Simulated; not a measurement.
# The band structure of CdBr₂

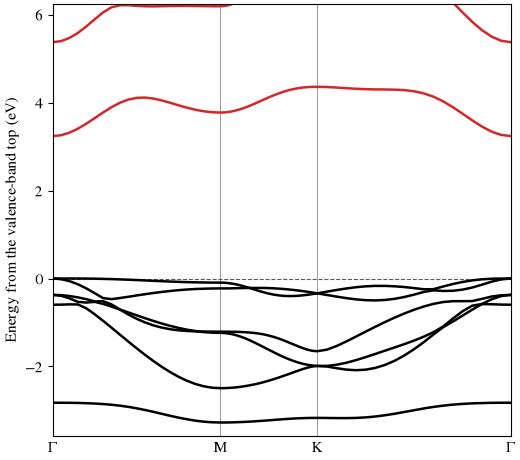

A single layer of CdBr₂ with a hexagonal cell, 3.1 Å from its lowest to its highest nuclei, with a = 4.062 Å in the plane. These bands were calculated with the PBE functional (a plane-wave cutoff of 420 eV and 8 × 8 × 1 k-points). Zero is the top of the valence band.

Both band edges lie at Γ on this path. The gap is 3.24 eV and direct on this path, to within 0.01 eV. The uppermost set of filled bands, five in number, spans 2.5 eV on these lines. A gap of 0.3 eV parts them from the next set. Gaps from PBE tend to fall short of measured ones, often by a third or more. Spin–orbit coupling isn't included.

| point | highest filled (eV) | lowest empty (eV) | difference (eV) |
| --- | --- | --- | --- |
| Γ | 0.00 | 3.24 | 3.24 |
| M | −0.09 | 3.77 | 3.87 |
| K | −0.34 | 4.36 | 4.70 |

Measured cost: 2.7 s on 4 threads of AMD EPYC 7R13 (Zen 3), shared host (SCF and bands, PBE, CdBr2, 3 atoms, k-mesh 8×8×1, cutoff 420 eV).
